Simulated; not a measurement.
**AlBH (doublet): wave-function methods side by side at a displaced geometry (v2), cc-pVDZ**

How much of the correlation energy of AlBH (doublet) does each wave-function method recover here?

Method: cc-pVDZ, core rule «outside noble gas», up to 6 orbitals frozen; program: unnamed code, Gaussian basis.

The runs, in order: UHF; CCSD(T) on ROHF; CCSD(T) on UHF; BCCD(T) on ROHF; CISD as a restricted active space (open shells left free, so some higher excitations enter); CCSDT(Q) on ROHF; CCSDT(Q) on UHF; CASSCF and MRCISD+Q, 7 electrons in 9 orbitals; CASSCF and NEVPT2, 7 electrons in 9 orbitals.

24 further runs of the same task are left out: 2 for a known fault of the program, 8 that didn't finish, 14 set aside as unsound or not needed. Runs told in other sessions of the task aren't counted.

### 1 The system

The geometry is a PBE0/def2-TZVP stationary point (not a proven minimum) with its atoms shifted at random (size 0.100 Å).

3 atoms, charge 0, spin multiplicity 2.

Atoms are counted from 1 here; the program's logs count them from 0.

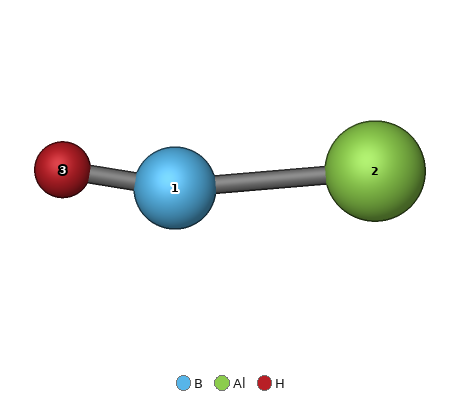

The geometry (boron blue, aluminium green, hydrogen red); atoms are numbered from 1 in the order of the file.

In the tables R marks a restricted open-shell determinant and U an unrestricted one; 'valence' is the active space of 7 electrons in 9 orbitals; energies count from the table's Hartree-Fock row.

### 2 UHF

Input file in.yaml:

```yaml
crystal:
  periodic: [false, false, false]
  atoms:
    - {symbol: B, position_ang: [0.084376, -0.086757, 0.309334]}
    - {symbol: Al, position_ang: [-0.080498, -0.019752, -1.798447]}
    - {symbol: H, position_ang: [-0.003878, 0.106508, 1.489113]}
basis:
  gaussian: {orbitals: cc-pVDZ}
magnetization: {spin_polarized: true, initial_magnetization: 1}
hamiltonian: {xc: hf}
output: {orbitals: {seedname: orbitals}}
```

Run with:

```sh
> dft run in.yaml --threads 1 --pin off --events-out ev --progress --plain --max-ram 2393MiB
```

Log:

```text
Functional definition: HF
  name "HF"
  cite "Fock, Z. Phys. 61, 126 (1930) doi:10.1007/BF01340294"
  parent pbe
  exchange = exact_x
  correlation = 0
359 factors; integrals over basis functions are off by at most 7.1e-4 eV
mean field evaluation 1: about -7266.4338 eV, gradient 6.6e0 eV
mean field evaluation 2: about -7266.4494 eV, gradient 6.6e0 eV
mean field evaluation 4: about -7267.1701 eV, gradient 6.7e-1 eV
mean field evaluation 8: about -7267.1974 eV, gradient 2.0e-1 eV
mean field evaluation 16: about -7267.3262 eV, gradient 6.2e-1 eV
mean field evaluation 32: about -7267.3382 eV, gradient 4.7e-2 eV
mean field evaluation 64: about -7267.2264 eV, gradient 3.0e-1 eV
mean field evaluation 96: about -7265.4285 eV, gradient 7.7e0 eV
mean field evaluation 128: about -7267.3137 eV, gradient 7.7e-2 eV
mean field evaluation 160: about -7266.9818 eV, gradient 2.9e0 eV
mean field evaluation 192: about -7267.3417 eV, gradient 1.4e-1 eV
mean field evaluation 224: about -7267.2995 eV, gradient 4.3e-2 eV
mean field evaluation 256: about -7267.1859 eV, gradient 2.4e-1 eV
mean field evaluation 288: about -7267.1846 eV, gradient 2.1e-1 eV
mean field evaluation 320: about -7266.4228 eV, gradient 9.8e-1 eV
mean field evaluation 352: about -7265.9801 eV, gradient 3.6e0 eV
mean field evaluation 384: about -7267.2427 eV, gradient 1.1e0 eV
mean field evaluation 416: about -7267.1989 eV, gradient 1.1e-4 eV
mean field evaluation 448: about -7267.3424 eV, gradient 1.2e-1 eV
mean field -7267.34418898 eV, -267.0699729622 hartree, gradient 7.4e-6 eV, S^2 1.280185; 11 other end points of the search recorded, 0 dependent functions left out
reference -7267.34418898 eV, -267.0699729622 hartree; 10, 9 occupied and 27, 28 virtual orbitals, 359 factors
Total energy: -7267.34418898 eV, -267.0699729622 hartree
```

Run time: 1.6 s. Hardware: 1 thread of Intel Xeon at 2.60GHz, shared host.

From the report: ⟨S²⟩ of the determinant 1.280 (pure doublet: 0.75). The determinant of HF (⟨S²⟩ 1.28) is far from a pure spin state, so its energy mixes those of several spin states; that is harmless only where they are near-degenerate.

### 3 CCSD(T) on ROHF

Edit in.yaml of step 2 so:

```diff
@@ -8,4 +8,3 @@
   gaussian: {orbitals: cc-pVDZ}
-magnetization: {spin_polarized: true, initial_magnetization: 1}
-hamiltonian: {xc: hf}
-output: {orbitals: {seedname: orbitals}}
+magnetization: {spin_polarized: false, initial_magnetization: 1}
+correlation: {method: ccsd_t, electrons: outside_noble_gas}
```

Launched as before.

Log, cut to the lines that bear on the results:

```text
Functional definition: HF
  name "HF"
  cite "Fock, Z. Phys. 61, 126 (1930) doi:10.1007/BF01340294"
  parent pbe
[...]
359 factors; integrals over basis functions are off by at most 7.1e-4 eV
[...]
mean field -7267.13371800 eV, -267.0622382965 hartree, gradient 2.4e-9 eV, S^2 0.750000; 10 other end points of the search recorded, 0 dependent functions left out
[...]
determinant -7267.13371800 eV, -267.0622382965 hartree, with singles and doubles -7270.92775243 eV, -267.2016664901 hartree
determinant -7267.12195581 eV, -267.0618060440 hartree, with singles and doubles -7270.92411508 eV, -267.2015328197 hartree
determinant -7265.37161767 eV, -266.9974823036 hartree, with singles and doubles -7269.45319784 eV, -267.1474776082 hartree
determinant -7267.13371800 eV, -267.0622382965 hartree, with singles and doubles -7270.92869440 eV, -267.2017011066 hartree
determinant -7267.12195581 eV, -267.0618060440 hartree, with singles and doubles -7270.92438571 eV, -267.2015427653 hartree
unrestricted determinant -7267.34418898 eV, -267.0699729622 hartree, S^2 1.2802
6 core orbitals not correlated: weight in the atoms' cores, before any rotation towards them, 1.000 or more for the frozen orbitals, at most 0.000 for the correlated occupied ones
reference -7267.13371800 eV, -267.0622382965 hartree; 4, 3 occupied and 27, 28 virtual orbitals, 359 factors
second order -2.79973392 eV of doubles, -0.04598135 eV of singles
cycle   1  -3.79498082 eV  change   -4.4e-6 eV  update   5.9e-6
perturbative correction -0.10194884 eV, -0.0037465508 hartree
Total energy: -7271.03064766 eV, -267.2054478199 hartree
```

It took 4.9 s on 1 thread of Intel Xeon at 2.60GHz, shared host.

From the report: correlation -3.8969 eV; T1 0.027; largest double amplitude 0.07.

### 4 CCSD(T) on UHF

Edit in.yaml of step 3 so:

```diff
@@ -8,3 +8,3 @@
   gaussian: {orbitals: cc-pVDZ}
-magnetization: {spin_polarized: false, initial_magnetization: 1}
+magnetization: {spin_polarized: true, initial_magnetization: 1}
 correlation: {method: ccsd_t, electrons: outside_noble_gas}
```

Same command.

Log, cut to the lines that bear on the results:

```text
Functional definition: HF
  name "HF"
  cite "Fock, Z. Phys. 61, 126 (1930) doi:10.1007/BF01340294"
  parent pbe
[...]
359 factors; integrals over basis functions are off by at most 7.1e-4 eV
[...]
mean field -7267.34418898 eV, -267.0699729622 hartree, gradient 2.2e-6 eV, S^2 1.280186; 33 other end points of the search recorded, 0 dependent functions left out
determinant -7267.34418898 eV, -267.0699729622 hartree, with singles and doubles -7270.86572419 eV, -267.1993869943 hartree
determinant -7267.33774204 eV, -267.0697360414 hartree, with singles and doubles -7270.86335376 eV, -267.1992998825 hartree
determinant -7267.29449964 eV, -267.0681469127 hartree, with singles and doubles -7270.86209890 eV, -267.1992537671 hartree
determinant -7267.24419651 eV, -267.0662983069 hartree, with singles and doubles -7270.92879670 eV, -267.2017048660 hartree
[...]
determinant -7267.33774204 eV, -267.0697360414 hartree, with singles and doubles -7270.90989125 eV, -267.2010101036 hartree
determinant -7267.29449964 eV, -267.0681469127 hartree, with singles and doubles -7270.90999431 eV, -267.2010138911 hartree
determinant -7267.24419651 eV, -267.0662983069 hartree, with singles and doubles -7270.93047566 eV, -267.2017665669 hartree
determinant -7267.19893733 eV, -267.0646350627 hartree, with singles and doubles -7270.92617398 eV, -267.2016084832 hartree
6 core orbitals not correlated: weight in the atoms' cores, before any rotation towards them, 1.000 or more for the frozen orbitals, at most 0.000 for the correlated occupied ones
reference -7267.24419651 eV, -267.0662983069 hartree; 4, 3 occupied and 27, 28 virtual orbitals, 359 factors
second order -2.67545605 eV of doubles, -0.00000000 eV of singles
cycle   1  -3.68627719 eV  change    2.0e-6 eV  update   1.7e-6
perturbative correction -0.10001340 eV, -0.0036754245 hartree
Total energy: -7271.03048710 eV, -267.2054419195 hartree
```

It took 12 s on 1 thread of Intel Xeon at 2.60GHz, shared host.

From the report: ⟨S²⟩ of the determinant 0.868 (pure doublet: 0.75); correlation -3.7863 eV; T1 0.048; largest double amplitude 0.08.

### 5 BCCD(T) on ROHF

Edit in.yaml of step 4 so:

```diff
@@ -8,3 +8,3 @@
   gaussian: {orbitals: cc-pVDZ}
-magnetization: {spin_polarized: true, initial_magnetization: 1}
-correlation: {method: ccsd_t, electrons: outside_noble_gas}
+magnetization: {spin_polarized: false, initial_magnetization: 1}
+correlation: {method: bccd_t, electrons: outside_noble_gas}
```

The command is unchanged.

Log, cut to the lines that bear on the results:

```text
Functional definition: HF
  name "HF"
  cite "Fock, Z. Phys. 61, 126 (1930) doi:10.1007/BF01340294"
  parent pbe
[...]
359 factors; integrals over basis functions are off by at most 7.1e-4 eV
[...]
mean field -7267.13371800 eV, -267.0622382965 hartree, gradient 2.4e-9 eV, S^2 0.750000; 10 other end points of the search recorded, 0 dependent functions left out
[...]
determinant -7267.13371800 eV, -267.0622382965 hartree, with singles and doubles -7270.92775243 eV, -267.2016664901 hartree
determinant -7267.12195581 eV, -267.0618060440 hartree, with singles and doubles -7270.92411508 eV, -267.2015328197 hartree
determinant -7265.37161767 eV, -266.9974823036 hartree, with singles and doubles -7269.45319784 eV, -267.1474776082 hartree
determinant -7267.13371800 eV, -267.0622382965 hartree, with singles and doubles -7270.92869440 eV, -267.2017011066 hartree
determinant -7267.12195581 eV, -267.0618060440 hartree, with singles and doubles -7270.92438571 eV, -267.2015427653 hartree
unrestricted determinant -7267.34418898 eV, -267.0699729622 hartree, S^2 1.2802
6 core orbitals not correlated: weight in the atoms' cores, before any rotation towards them, 1.000 or more for the frozen orbitals, at most 0.000 for the correlated occupied ones
reference -7267.13371800 eV, -267.0622382965 hartree; 4, 3 occupied and 27, 28 virtual orbitals, 359 factors
second order -2.79973392 eV of doubles, -0.04598135 eV of singles
cycle   1  -3.79716099 eV  change   -2.2e-3 eV  update   4.4e-3
[...]
cycle  12  -3.79402742 eV  change   -2.1e-6 eV  update   4.6e-6
perturbative correction -0.10382872 eV, -0.0038156352 hartree
Total energy: -7271.03157414 eV, -267.2054818675 hartree
```

It took 5 s on 1 thread of Intel Xeon at 2.60GHz, shared host.

From the report: correlation -3.8979 eV; largest double amplitude 0.07.

### 6 CISD as a restricted active space (open shells left free, so some higher excitations enter)

Edit in.yaml of step 5 so:

```diff
@@ -9,2 +9,2 @@
 magnetization: {spin_polarized: false, initial_magnetization: 1}
-correlation: {method: bccd_t, electrons: outside_noble_gas}
+correlation: {active_space: {ras: {orbitals: [3, 1, 27], electrons: 7, max_holes: 2, max_particles: 2}, fixed_orbitals: true}}
```

The command is unchanged.

Log, cut to the lines that bear on the results:

```text
Functional definition: HF
  name "HF"
  cite "Fock, Z. Phys. 61, 126 (1930) doi:10.1007/BF01340294"
  parent pbe
[...]
359 factors; integrals over basis functions are off by at most 7.1e-4 eV
[...]
mean field -7267.13371800 eV, -267.0622382965 hartree, gradient 2.4e-9 eV, S^2 0.750000; 9 other end points of the search recorded, 0 dependent functions left out
reference -7267.13371800 eV, -267.0622382965 hartree; 10, 9 occupied and 27, 28 virtual orbitals, 359 factors
state -7270.67962571 eV, -267.1925480011 hartree
Total energy: -7270.67962571 eV, -267.1925480011 hartree
```

Wall time 1.1 s (1 thread of Intel Xeon at 2.60GHz, shared host).

From the report: 9,877 determinants.

### 7 CCSDT(Q) on ROHF

Edit in.yaml of step 6 so:

```diff
@@ -9,2 +9,2 @@
 magnetization: {spin_polarized: false, initial_magnetization: 1}
-correlation: {active_space: {ras: {orbitals: [3, 1, 27], electrons: 7, max_holes: 2, max_particles: 2}, fixed_orbitals: true}}
+correlation: {method: ccsdt_q, electrons: outside_noble_gas}
```

Launched as before.

Log, cut to the lines that bear on the results:

```text
Functional definition: HF
  name "HF"
  cite "Fock, Z. Phys. 61, 126 (1930) doi:10.1007/BF01340294"
  parent pbe
[...]
659 factors; integrals over basis functions are off by at most 2.0e-7 eV
[...]
mean field -7267.13373085 eV, -267.0622387687 hartree, gradient 1.5e-9 eV, S^2 0.750000; 10 other end points of the search recorded, 0 dependent functions left out
[...]
determinant -7267.13373085 eV, -267.0622387687 hartree, with singles and doubles -7270.92777295 eV, -267.2016672440 hartree
determinant -7267.12196939 eV, -267.0618065429 hartree, with singles and doubles -7270.92413638 eV, -267.2015336026 hartree
determinant -7265.37163028 eV, -266.9974827669 hartree, with singles and doubles -7269.45320972 eV, -267.1474780447 hartree
determinant -7267.13373085 eV, -267.0622387687 hartree, with singles and doubles -7270.92871515 eV, -267.2017018693 hartree
determinant -7267.12196939 eV, -267.0618065429 hartree, with singles and doubles -7270.92440683 eV, -267.2015435414 hartree
unrestricted determinant -7267.34420549 eV, -267.0699735689 hartree, S^2 1.2802
6 core orbitals not correlated: weight in the atoms' cores, before any rotation towards them, 1.000 or more for the frozen orbitals, at most 0.000 for the correlated occupied ones
reference -7267.13373085 eV, -267.0622387687 hartree; 4, 3 occupied and 27, 28 virtual orbitals, 659 factors
second order -2.79975768 eV of doubles, -0.04598135 eV of singles
cycle   1  -3.48328614 eV  change   -6.4e-1 eV  update   8.3e-2
[...]
cycle  26  -3.93015675 eV  change   -3.2e-7 eV  update   6.4e-7
perturbative correction -0.00538673 eV, -0.0001979586 hartree
Total energy: -7271.06927433 eV, -267.2068673240 hartree
```

Wall time 12 s (1 thread of Intel Xeon at 2.60GHz, shared host).

From the report: correlation -3.9355 eV; T1 0.030; largest double amplitude 0.07.

(Continued in part 2 of 2.)
